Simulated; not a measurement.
# TaC: vibrational heat capacity

TaC, cubic, space group Fm3̄m (No. 225), a = 4.462 Å. The phonons behind the curve were computed with r²SCAN from force constants that density-functional perturbation theory gave on 4 × 4 × 4 wavevectors, at the computed lattice constants.

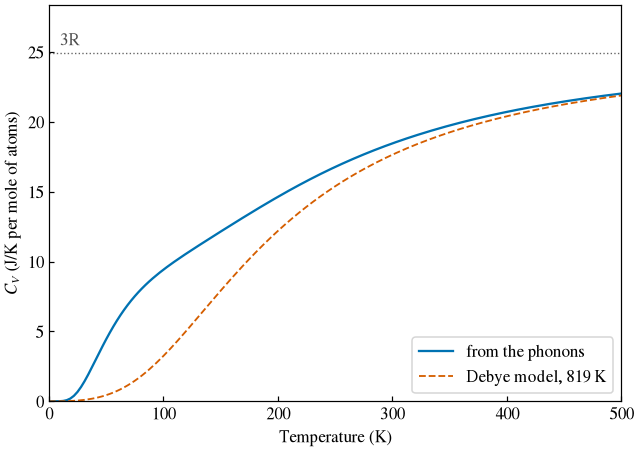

At 300 K the heat capacity is 18.5 J/K per mole of atoms, 74 % of the classical 3R = 24.9. It passes half of the classical value at 156 K. The highest phonon frequency is 675 cm⁻¹, which corresponds to 971 K: far below that temperature the stiffest modes are hardly excited. The dashed line is a Debye model with 819 K, taken from the second moment of the spectrum. It departs most near 88 K, where it is 6.3 J/K lower than the sum over the computed modes. All of this is harmonic, at constant volume.

Measured cost: 68 min on 4 threads of Arm Neoverse N1, shared host (DFPT phonons, r2SCAN, TaC, 2 atoms, k-mesh 20×20×20, cutoff 500 eV, q-mesh 4×4×4).
